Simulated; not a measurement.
# Atomic motion in the optical modes of Sn

Sn in the tetragonal space group I4₁/amd. The arrows show how the atoms move in two of the vibrations at the zone centre; half a period later all arrows turn round. Modes computed with PBEsol by linear response (a plane-wave cutoff of 420 eV and 18 × 18 × 18 k-points), at the computed lattice constants.

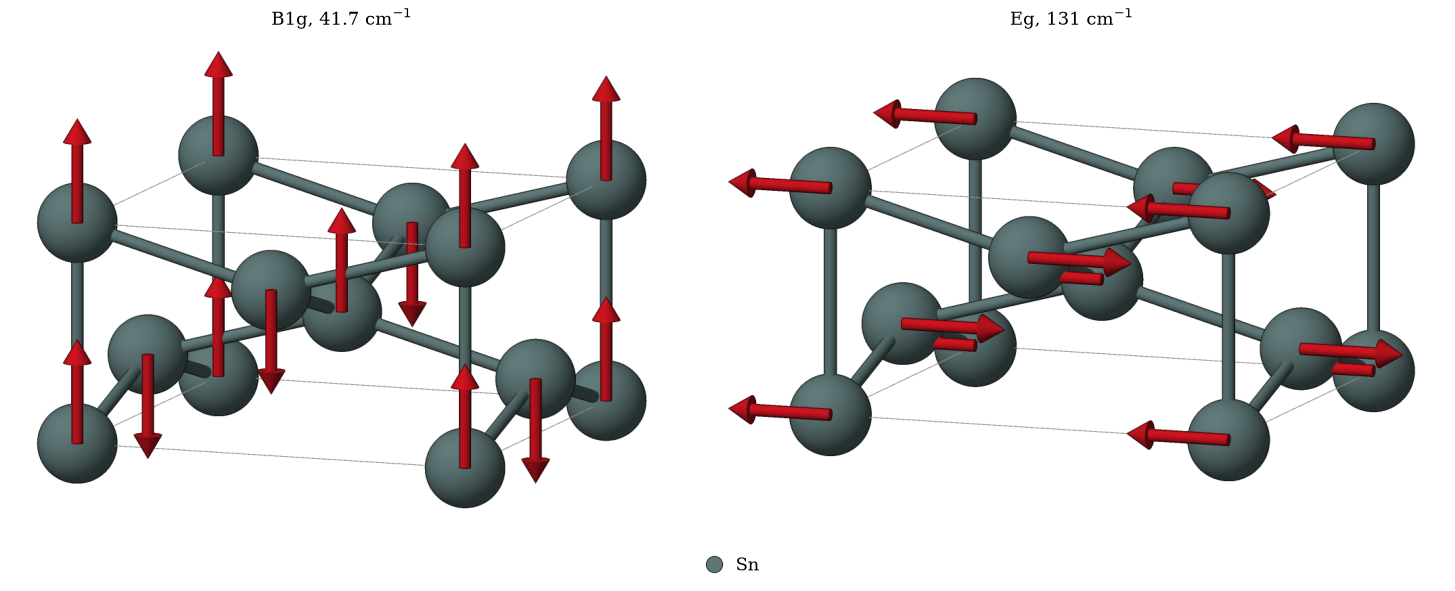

- The B1g mode at 41.7 cm⁻¹.
- The Eg mode at 131 cm⁻¹ is twofold, so the motion can also point elsewhere.

Away from the zone centre this structure has imaginary frequencies with PBEsol, so it isn't stable at this level.

Cost of the run (DFPT phonons, PBEsol, Sn, 2 atoms, k-mesh 18×18×18, cutoff 420 eV): 57 s of wall time on 4 threads of Arm Neoverse V1, shared host.
